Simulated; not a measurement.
# CO on SiNi2 (001), part 2 of 2

Aim: for SiNi2, compare the adsorption sites of CO.

DFT PBEsol, scalar-relativistic, plane waves, PAW.

### Step 3. Start: CO, bridge (Si-Ni)

input.yaml reads:

```yaml
crystal:
  lattice:
    - [3.8684636285, 0.0, 0.0]
    - [-1.9342318142, 3.3501877759, 0.0]
    - [0.0, 0.0, 28.7547242106]
  atoms:
    - { symbol: Si, position: [0.6666666667, 0.3333333333, 0.2956036002] }
    - { symbol: Ni, position: [0.3333333333, 0.6666666667, 0.2956036002] }
    - { symbol: Ni, position: [0.0, 0.0, 0.3383529693] }
    - { symbol: Si, position: [0.3333333333, 0.6666666667, 0.3811023382] }
    - { symbol: Ni, position: [0.6666666667, 0.3333333333, 0.3811023382] }
    - { symbol: Ni, position: [0.0, 0.0, 0.4238517072] }
    - { symbol: Si, position: [0.6666666667, 0.3333333333, 0.4696461189] }
    - { symbol: Ni, position: [0.3333333333, 0.6666666667, 0.4655941508] }
    - { symbol: Ni, position: [0.0, 0.0, 0.5073790499] }
    - { symbol: Si, position: [0.3333333333, 0.6666666667, 0.5666871255] }
    - { symbol: Ni, position: [0.6666666667, 0.3333333333, 0.5505259015] }
    - { symbol: Ni, position: [0.0, 0.0, 0.5898018701] }
    - { symbol: C, position: [0.1666666667, 0.3333333333, 0.6496181281] }
    - { symbol: O, position: [0.1666666667, 0.3333333333, 0.6896115563] }
basis:
  ecutwfc: 420
kpoints:
  mp_grid: { grid: [9, 9, 1] }
hamiltonian:
  xc: pbesol
scf:
  occupations: { method: gaussian, width: 0.1 }
output:
  forces: true
  eigenvalues: true
  write_density: true
  write_potential: true
  elf: true
  volumetric_format: npy
relax:
  adjacent_minimum: "off"
  f_tol: 0.03
  max_steps: 70
  constraints: [{ sites: [0, 1, 2, 3, 4, 5] }]
efield:
  axis: 3
  dipole_correction: true
  ramp_width: 0.04
```

The run is started by

```sh
$ dft run input.yaml --threads 4 --pin off --max-ram 10240MiB --backend cpu --events-out ev --progress --plain --runs-dir out
```

Log:

```text
Warning: RAYON_NUM_THREADS=4 ignored (pool sized by the plan → 4); use --threads N
Engine: dft, x86_64-unknown-linux-gnu
Pseudopotentials: kind: paw
Pseudopotential: Si, paw, valence charge 4, recommended cutoff 420 eV (normal), Si.paw
Pseudopotential: Ni, paw, valence charge 18, recommended cutoff 420 eV (normal), Ni.paw
Pseudopotential: C, paw, valence charge 4, recommended cutoff 420 eV (normal), C.paw
Pseudopotential: O, paw, valence charge 6, recommended cutoff 420 eV (normal), O.paw
Functional definition: PBEsol
  exchange = pbesol_x
  correlation = pbesol_c
Crystal: 14 atoms, lattice volume = 372.664 Å³
Basis set: ecut = 420 eV, 7345 PW (Γ), exchange–correlation on 54×54×400 points (8 copies of the dense FFT grid, shifted against one another)
Bands: 102, of which v1, the nominal top of the filled ones, is band 85 counted from 1 (84 counted from 0)
Symmetry: 2 space group operations
Space group: Cm (ITA 8), of the structure as read, at distance tolerance 7.2e-5 Å
k-points: 25 of 81 (time reversal used)
Non-local potential: Si, projectors of the file, l = 0: 2, l = 1: 2, l = 2: 2
Non-local potential: Ni, projectors of the file, l = 0: 3, l = 1: 2, l = 2: 3, l = 3: 1
Non-local potential: C, projectors of the file, l = 0: 2, l = 1: 2, l = 2: 1
Non-local potential: O, projectors of the file, l = 0: 2, l = 1: 2, l = 2: 1
PAW form: soft (Blöchl's): semilocal exchange-correlation on the pseudo side does not see the compensation charge
PAW frozen core: Si, regenerated for the run's functional, and the local potential with it (the file was generated under x = pbe(κ = 0.804, μ = 0.2195149727645171), c = pbe(β = 0.06672455060314922))
PAW frozen core: Ni, regenerated for the run's functional, and the local potential with it (the file was generated under x = pbe(κ = 0.804, μ = 0.2195149727645171), c = pbe(β = 0.06672455060314922))
PAW frozen core: C, regenerated for the run's functional, and the local potential with it (the file was generated under x = pbe(κ = 0.804, μ = 0.2195149727645171), c = pbe(β = 0.06672455060314922))
PAW frozen core: O, regenerated for the run's functional, and the local potential with it (the file was generated under x = pbe(κ = 0.804, μ = 0.2195149727645171), c = pbe(β = 0.06672455060314922))
PAW one-centre angular grid: Si, 110 points (default); XC on 64 Gauss nodes
PAW one-centre angular grid: Ni, 590 points (default); XC on 64 Gauss nodes
PAW one-centre angular grid: C, 110 points (default); XC on 64 Gauss nodes
PAW one-centre angular grid: O, 110 points (default); XC on 64 Gauss nodes
Initial density: superposition of atomic densities (neutral atoms: chi_scale 0, normalization atom), corrected by the library's trained network
Initial wavefunctions: pseudopotential atomic-orbital guess
Functional: x = pbesol(κ = 0.804, μ = 0.12345679012345678), c = pbesol(β = 0.046)
SCF iter   1: F=—  HF=-49735.666738 eV  |F-HF|=—  |Δ(HF+E_count)|=         —  Δρ=1.25e-2  dr2=1.23e0  ethr=1.77e-3  p=-0.056 e·Å  D=-2.71e-2 V/Å  ΔV_dip=0.78 eV  dr2_dipole=1.69e-1  V_vac-E_F(+/−)=5.64/4.86 eV  ⟨swp⟩=9.9  Hψ=13369  notcnv=0  defer=61
efield: sawtooth ramp at fractional position 0.9726 (placed from the atoms, in the widest stretch of the axis that holds none; the zero of the levels goes with the place), width 0.0400; the density the first Hamiltonian is built on has a dipole p = -0.056 e·Å; the dipole correction subtracts the counter field D = -2.71e-2 V/Å, which shifts the + side's vacuum level by +0.78 eV against the − side's; the planar-averaged density in the ramp window peaks in size at 1.4e-5 e/Å³
preconditioner: auto → LDOS  [metal: Δε(μ)=0.010 eV  Ē_g=7.223 eV  σ=0.100 eV  W_gap=0.06  n_scr=98 (ndim 8)  ℏωp=19.8 eV  f_vac=0.551  D(μ)=8.76/eV (n_scr^D=60)  β→1.0]
SCF iter   2: F=—  HF=-49735.747641 eV  |F-HF|=—  |Δ(HF+E_count)|=   8.09e-2  Δρ=2.18e-2  dr2=1.02e0  ethr=7.24e-4  p=-0.022 e·Å  D=-1.08e-2 V/Å  ΔV_dip=0.31 eV  dr2_dipole=7.55e-3  V_vac-E_F(+/−)=5.10/4.79 eV  ⟨swp⟩=2.4  Hψ=4408  notcnv=0  defer=219
SCF iter   3: F=—  HF=-49735.593000 eV  |F-HF|=—  |Δ(HF+E_count)|=   1.55e-1  Δρ=6.20e-3  dr2=1.13e-1  ethr=5.99e-4  p=-0.028 e·Å  D=-1.35e-2 V/Å  ΔV_dip=0.39 eV  dr2_dipole=1.59e-2  V_vac-E_F(+/−)=5.16/4.77 eV  ⟨swp⟩=2.0  Hψ=3477  notcnv=0  defer=219
SCF iter   4: F=—  HF=-49735.578526 eV  |F-HF|=—  |Δ(HF+E_count)|=   1.45e-2  Δρ=1.85e-3  dr2=9.99e-3  ethr=6.65e-5  p=-0.031 e·Å  D=-1.52e-2 V/Å  ΔV_dip=0.44 eV  dr2_dipole=6.88e-4  V_vac-E_F(+/−)=5.15/4.71 eV  ⟨swp⟩=2.0  Hψ=3681  notcnv=0  defer=219
SCF iter   5: F=—  HF=-49735.578674 eV  |F-HF|=—  |Δ(HF+E_count)|=   1.48e-4  Δρ=6.89e-4  dr2=1.59e-3  ethr=5.87e-6  p=-0.031 e·Å  D=-1.52e-2 V/Å  ΔV_dip=0.44 eV  dr2_dipole=2.10e-4  V_vac-E_F(+/−)=5.13/4.69 eV  ⟨swp⟩=2.2  Hψ=4773  notcnv=0  defer=219
SCF iter   6: F=—  HF=-49735.578612 eV  |F-HF|=—  |Δ(HF+E_count)|=   6.28e-5  Δρ=2.92e-4  dr2=5.52e-4  ethr=9.36e-7  p=-0.033 e·Å  D=-1.58e-2 V/Å  ΔV_dip=0.45 eV  dr2_dipole=1.05e-4  V_vac-E_F(+/−)=5.14/4.68 eV  ⟨swp⟩=2.0  Hψ=3597  notcnv=0  defer=219
SCF iter   7: F=—  HF=-49735.578700 eV  |F-HF|=—  |Δ(HF+E_count)|=   8.86e-5  Δρ=2.58e-4  dr2=1.78e-4  ethr=3.25e-7  p=-0.033 e·Å  D=-1.62e-2 V/Å  ΔV_dip=0.47 eV  dr2_dipole=2.54e-6  V_vac-E_F(+/−)=5.14/4.67 eV  ⟨swp⟩=2.2  Hψ=3412  notcnv=0  defer=219
SCF iter   8: F=—  HF=-49735.578702 eV  |F-HF|=—  |Δ(HF+E_count)|=   1.44e-6  Δρ=1.00e-4  dr2=2.57e-5  ethr=1.05e-7  p=-0.034 e·Å  D=-1.63e-2 V/Å  ΔV_dip=0.47 eV  dr2_dipole=3.11e-8  V_vac-E_F(+/−)=5.14/4.67 eV  ⟨swp⟩=2.0  Hψ=3024  notcnv=0  defer=219
SCF iter   9: F=-49735.578705 eV  HF=-49735.578710 eV  |F-HF|=4.21e-6  |Δ(HF+E_count)|=   8.10e-6  Δρ=5.49e-5  dr2=1.02e-5  ethr=1.32e-8  p=-0.034 e·Å  D=-1.64e-2 V/Å  ΔV_dip=0.47 eV  dr2_dipole=6.69e-8  V_vac-E_F(+/−)=5.14/4.67 eV  ⟨swp⟩=25.4  Hψ=31405  notcnv=0
SCF 1 converged in 9 iterations: F = -49735.578705 eV  dr2 = 1.02e-5
relax step   1: F+E_penalty+E_count = -49735.57870549 eV  Δ(F+E_penalty+E_count) = +0.000e0 eV  max|allowed force component| = 2.248e0 eV/Å  Δτ_max = 0.0000 Å  (9 SCF iters, dr2 threshold 2.25e-5 eV, accepted)
[... from here on, the SCF cycles and remarks between the steps are left out ...]
relax step   2: F+E_penalty+E_count = -49735.98840511 eV  Δ(F+E_penalty+E_count) = -4.097e-1 eV  max|allowed force component| = 2.121e0 eV/Å  Δτ_max = 0.1901 Å  (7 SCF iters, dr2 threshold 1.00e-4 eV, accepted)
relax step   3: F+E_penalty+E_count = -49736.44331302 eV  Δ(F+E_penalty+E_count) = -4.549e-1 eV  max|allowed force component| = 2.141e0 eV/Å  Δτ_max = 0.1950 Å  (8 SCF iters, dr2 threshold 1.00e-4 eV, accepted)
relax step   4: F+E_penalty+E_count = -49736.58334532 eV  Δ(F+E_penalty+E_count) = -1.400e-1 eV  max|allowed force component| = 6.710e-1 eV/Å  Δτ_max = 0.1913 Å  (6 SCF iters, dr2 threshold 1.00e-4 eV, accepted)
relax step   5: F+E_penalty+E_count = -49736.64035418 eV  Δ(F+E_penalty+E_count) = -5.701e-2 eV  max|allowed force component| = 2.245e-1 eV/Å  Δτ_max = 0.1940 Å  (7 SCF iters, dr2 threshold 4.42e-5 eV, accepted)
relax step   6: F+E_penalty+E_count = -49736.66382170 eV  Δ(F+E_penalty+E_count) = -2.347e-2 eV  max|allowed force component| = 1.902e-1 eV/Å  Δτ_max = 0.2000 Å  (7 SCF iters, dr2 threshold 4.95e-6 eV, accepted)
relax step   7: F+E_penalty+E_count = -49736.67572505 eV  Δ(F+E_penalty+E_count) = -1.190e-2 eV  max|allowed force component| = 2.339e-1 eV/Å  Δτ_max = 0.2000 Å  (8 SCF iters, dr2 threshold 4.05e-6 eV, accepted)
relax step   8: F+E_penalty+E_count = -49736.67995458 eV  Δ(F+E_penalty+E_count) = -4.230e-3 eV  max|allowed force component| = 2.392e-1 eV/Å  Δτ_max = 0.1469 Å  (6 SCF iters, dr2 threshold 3.93e-5 eV, accepted)
relax step   9: F+E_penalty+E_count = -49736.68147289 eV  Δ(F+E_penalty+E_count) = -1.518e-3 eV  max|allowed force component| = 3.162e-1 eV/Å  Δτ_max = 0.1245 Å  (6 SCF iters, dr2 threshold 5.72e-5 eV, accepted)
relax step  10: F+E_penalty+E_count = -49736.68194800 eV  Δ(F+E_penalty+E_count) = -4.751e-4 eV  max|allowed force component| = 1.396e-1 eV/Å  Δτ_max = 0.0108 Å  (4 SCF iters, dr2 threshold 1.00e-4 eV, accepted)
relax step  11: F+E_penalty+E_count = -49736.68212786 eV  Δ(F+E_penalty+E_count) = -1.799e-4 eV  max|allowed force component| = 3.509e-3 eV/Å  Δτ_max = 0.0155 Å  (6 SCF iters, dr2 threshold 3.80e-6 eV, accepted)
relax step  12: F+E_penalty+E_count = -49736.68212870 eV  Δ(F+E_penalty+E_count) = -8.429e-7 eV  max|allowed force component| = 3.444e-3 eV/Å  Δτ_max = 0.0000 Å  (6 SCF iters, accepted)
WARN: The output density's exchange-correlation potential varies sharply where the density is thin. Do not read a vacuum level from v_tot or v_xc, or from such a field of the output density. On a cell that repeats whose density bears no net charge and no dipole along the vacuum's axis use v_es (v_loc + v_h of the components); under efield.dipole_correction with no amplitude use v_es + v_field, which holds any external_charges[].barrier, or the levels of the report's work_function block, which leave it out; under a non-zero efield.amplitude the vacuum is tilted and has no level; on a cell that repeats and bears such a dipole with no correction it is tilted too, and efield.dipole_correction with no amplitude gives each side of its ramp a level where efield: is served; in a cell that repeats whose density bears a net charge (total_charge, or a fill off its count) it is curved and has none; of a slab under crystal.periodic whose density bears no net charge use v_es, which has a level on each side, short of where the two are joined; of another it falls or rises all the way out and has none; of a slab beside external_charges read slab_vacuum_level instead, which it has where they leave it neutral. The grid or the basis barely resolves most such structure, and the values can differ between equally converged runs; as a rule a tighter scf.convergence.dr2_threshold does not remove it. Where the density itself ripples (under the LDA too) a higher basis.ecutwfc lessens it. The files hold the spikes' plane waves up to the density's cutoff. Files: v_tot_of_output_density and the like, and their columns of v_z.tsv (output.write_potential); v_xc_of_output_density and the like, and their columns of v_comp_z.tsv (output.write_potential_components). Measured: with its Gaussian average of σ = 0.25 Å subtracted twice, the exchange-correlation potential is over 0.1 eV at 98 of the grid points where the equally averaged density (valence and model cores) is under 1e-3 e/Å³, and 0.381 eV at the most among them, at an averaged density of 8.4e-4 e/Å³. The input density's (outcome.potential() and, of a run that writes arrays, v_tot and v_xc) is over 0.1 eV, so measured, at 95 points of its own thin density, 0.381 eV at the most. See output.write_potential in the manual, Limitations
SCF converged after 6 iterations
Free energy (F): -49736.682129 eV
Harris-Foulkes:  -49736.682129 eV  (|F-HF|=1.56e-8)
Internal energy: -49736.638414 eV  (E = F + TS)
E sigma→0 (E₀):  -49736.660271 eV
Entropy (-TS):   -0.043715 eV (-3.122 meV/atom)
Fermi energy:    3.153655 eV
Dipole field:    D = -0.037230 V/Å  (p = -0.076674 e·Å, saw-weighted, corrected)
Work function:   Φ+ = 5.7361 eV   Φ− = 4.6656 eV
Levels:          The Fermi level and band energies are counted from a zero that moves with the ramp; work functions are not
--- Per-component energies (eV) ---
  E_band       = -4584.234815
  E_kinetic    = 2710.764536
  E_local      = -410268.529022  (includes V_loc(G=0)·N_el)
  E_nonlocal   = 5277.178130
  E_hartree    = 201593.386928
  E_xc         = -1021.581241
  E_vxc        = -1223.127676  (∫ρ·V_xc dr)
  E_paw        = -15013.224525  (= ΣΔE_a)
  E_vpaw       = -4260.606882  (= ΣTr[D̂ρ^β])
  E_aug_tail   = 0.006362  (compensation charges beyond the density's cutoff)
  E_efield     = 0.001427  (sawtooth field / dipole correction)
  E_vefield    = -6.682228  (∫n·V_field dr)
  E_ewald      = 166983.598049
  E_core_change = 1.760942  (= ΣΔE_core)
  E_smearing   = -0.043715  (= −TS)
  E_closure    = -0.000000  (closes the sum)
  Σ components = -49736.682129   (vs F -49736.682129, Δ=0.00e0)
--- Forces (eV/Å), atoms counted from 1 ---
  atom   1  Si    -0.00000000    -0.00005870     0.77016372
  atom   2  Ni     0.00000000     0.00008380     0.63385237
  atom   3  Ni     0.00000000     0.00004555    -1.11166461
  atom   4  Si     0.00000000     0.00017867    -0.20306187
  atom   5  Ni    -0.00000000    -0.00004824    -0.04341930
  atom   6  Ni     0.00000000     0.00142268    -0.04783117
  atom   7  Si    -0.00000000    -0.00030193    -0.00020112
  atom   8  Ni    -0.00000000    -0.00013999     0.00013168
  atom   9  Ni     0.00000000     0.00040261    -0.00151200
  atom  10  Si    -0.00000000    -0.00007803     0.00097371
  atom  11  Ni     0.00000000     0.00029681     0.00100904
  atom  12  Ni    -0.00000000    -0.00092930     0.00332716
  atom  13  C      0.00000000     0.00081359    -0.00344397
  atom  14  O     -0.00000000    -0.00168961     0.00168259
  max |Σ_I F_I| component: 6.24e-6 eV/Å
--- Band table (eV; the first three rows and the last of 25) ---
  k-point 0: bands = ["-100.1741", "-100.0677", "-100.0556", "-99.9056", "-99.9005", "-99.8928", "-99.8491", "-99.8113", "-60.8805", "-60.7777", "-60.7776", "-60.6731", "-60.6730", "-60.6688", "-60.5308", "-60.5246", "-60.5245", "-60.5232", "-60.5193", "-60.5192", "-60.4689", "-60.4685", "-60.4614", "-60.4390", "-60.4390", "-60.4300", "-60.4298", "-60.4193", "-60.3893", "-60.3104", "-60.3102", "-60.1975", "-20.5281", "-9.2214", "-8.1643", "-7.0086", "-6.0365", "-5.4364", "-3.5665", "-3.1519", "-3.1518", "-2.4405", "-1.9389", "-1.9389", "-1.5695", "-1.5693", "-1.2635", "-1.1915", "-1.1911", "-0.7928", "-0.7927", "-0.7774", "-0.5779", "-0.3124", "-0.3123", "-0.1402", "-0.1402", "-0.0978", "-0.0978", "0.2064", "0.2078", "1.0667", "1.2887", "1.2888", "1.4107", "1.4123", "1.4275", "1.5119", "1.6720", "1.6724", "1.7501", "1.7502", "1.8179", "1.8180", "1.9394", "1.9394", "1.9891", "2.0950", "2.0953", "2.4349", "2.4350", "3.1557", "4.3940", "5.7694", "5.8445", "5.8448", "5.9561", "6.1876", "6.1877", "6.4283", "6.4457", "6.4460", "6.5589", "6.5592", "6.9497", "6.9635", "6.9636", "7.3446", "7.3448", "7.6339", "7.6342", "7.6933"]
[... 3 lines left out ...]
--- Relaxed structure (12 steps of the walk, 12 accepted, 0 SCFs on fresh bases) ---
  F+E_penalty+E_count = -49736.68212870 eV   max|allowed force component| = 3.444e-3 eV/Å
  atoms:
    - { symbol: Si, position: [0.6666666666499999, 0.3333333332999999, 0.2956036002] }
    - { symbol: Ni, position: [0.33333333335, 0.6666666666999999, 0.2956036002] }
    - { symbol: Ni, position: [0.0, 0.0, 0.3383529693] }
    - { symbol: Si, position: [0.33333333335, 0.6666666666999999, 0.38110233819999995] }
    - { symbol: Ni, position: [0.6666666666499999, 0.3333333332999999, 0.38110233819999995] }
    - { symbol: Ni, position: [0.0, 0.0, 0.4238517071999999] }
    - { symbol: Si, position: [0.6667442862583426, 0.3334885725166854, 0.46750477976545485] }
    - { symbol: Ni, position: [0.33340701658724103, 0.6668140331744821, 0.4659264230397244] }
    - { symbol: Ni, position: [0.00012307161884209366, 0.00024614323768418824, 0.5079528258603894] }
    - { symbol: Si, position: [0.3335479084196863, 0.6670958168393726, 0.5627821688173095] }
    - { symbol: Ni, position: [0.666874102492213, 0.33374820498442626, 0.547802843828682] }
    - { symbol: Ni, position: [0.00026071589256109455, 0.0005214317851221901, 0.5903619160886882] }
    - { symbol: C, position: [0.0009604545281758817, 0.0019209090563517572, 0.6514080435922851] }
    - { symbol: O, position: [0.0017692365626386078, 0.0035384731252772086, 0.6913101746171406] }
```

Run time: 13 min. Hardware: 4 threads of Intel Xeon at 2.50GHz (Skylake/Cascade Lake), shared host; peak memory 1.6 GiB.

The steps of the relaxation:

```csv
step,energy from step 1 (eV/cell),largest force component (eV/Å)
1,0.0000,2.2480
2,-0.4097,2.1213
3,-0.8646,2.1415
4,-1.0046,0.6710
5,-1.0616,0.2245
6,-1.0851,0.1902
7,-1.0970,0.2339
8,-1.1012,0.2392
9,-1.1028,0.3162
10,-1.1032,0.1396
11,-1.1034,0.0035
12,-1.1034,0.0034
```

Step 1 is the start.

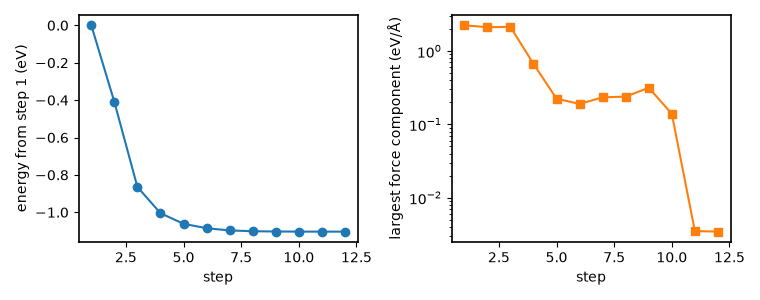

Energy and largest force along the relaxation.

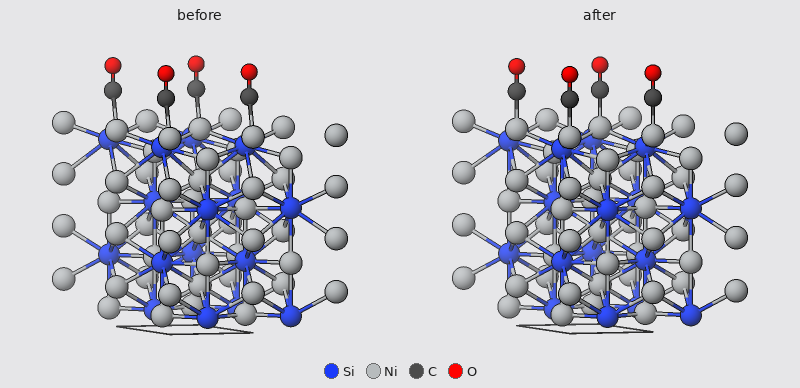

The structure before (left) and after (right) the relaxation, drawn at the same scale.

This gives work function 5.74 eV (top face), 4.67 eV (bottom face); dipole along +c -0.077 e·Å per cell.

Axes a, b and c in the maps are those of this run's conventional cell (a, b, c = 6.700, 3.868, 28.755 Å).

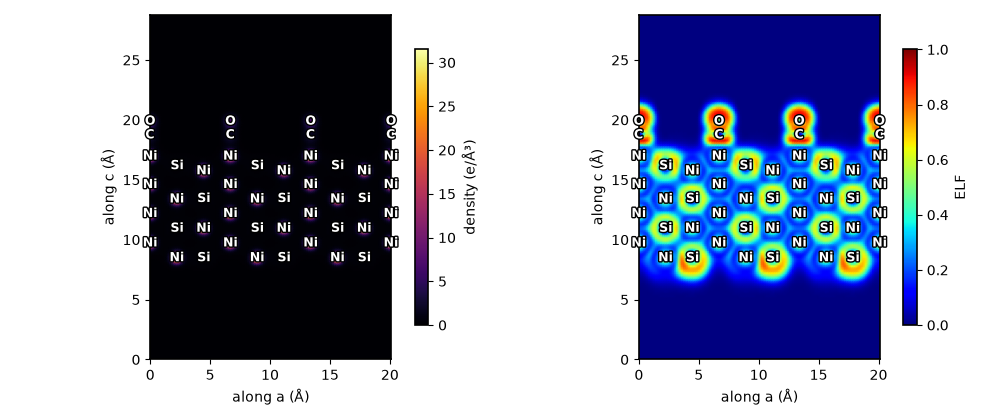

Density (left) and ELF (right) in a lattice plane of the grid's cell (edges 6.70 and 28.75 Å, at 0.000 of the third edge), which holds Si and Ni and C and O. Only atoms in the plane are labelled; the density scale stops at 31.50 e/Å³. Both are smooth fields of the valence electrons: close to the nuclei they are not physical.

Maxima of ELF outside the ion cores: 0.91 beside C, off the lines to its neighbours, 0.6 Å from C; 0.91 in the shell around C, 0.5 Å from C; 0.90 beside O, off the lines to its neighbours, 0.5 Å from O.

### Step 4. CO: energies by site

E_ads = E(slab + CO) − E(slab) − E(free CO), negative where bound. The free CO was computed alone in a box, spin-polarised where it has unpaired electrons: -805.423 eV. Places are fractions of a and b; there is one adsorbate per 13.0 Å². Heights count from the highest slab atom, and bonded means within 1.25 times the sum of covalent radii.

```csv
start,ends at,E_ads (eV),height (Å),shortest contact (Å),"Δφ, top (eV)",Δ dipole (e·Å),in one piece
"top (Ni) at (0.00, 0.00)","(0.00, 0.00), 1 bonded",-2.11,1.76,C–Ni 1.75,+1.18,-0.081,yes
"bridge (Si-Ni) at (0.17, 0.33)","(0.00, 0.00), 1 bonded",-2.11,1.76,C–Ni 1.75,+1.18,-0.081,yes
```

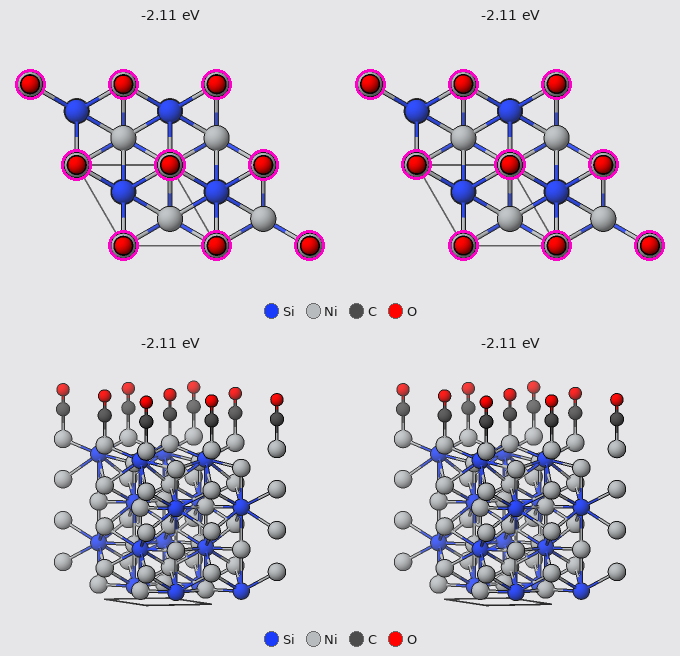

The relaxed ends in the table's order, from above (the anchoring atom ringed) and from the side. 2×2 surface cells are drawn, with atoms on the cell's edges repeated; the outline under the slab is one cell, and the vacuum is left out.

### Step 5. Summary of results

The summary covers parts 1 to 2.

```
      quantity                                                           value
CO: lowest end  E_ads -2.11 eV, from the top (Ni) start, 1 bonded, 1.76 Å high
```

What this shows: The strongest binding of CO is 2.11 eV, a strong chemical bond; the ends span 0.00 eV. It raises the work function by 1.18 eV, as a dipole layer with its negative end outwards does. A start on a symmetric site keeps its symmetry, so an end may be a saddle point and not a minimum. The final runs have no spin polarisation, so a magnetic state may lie lower.
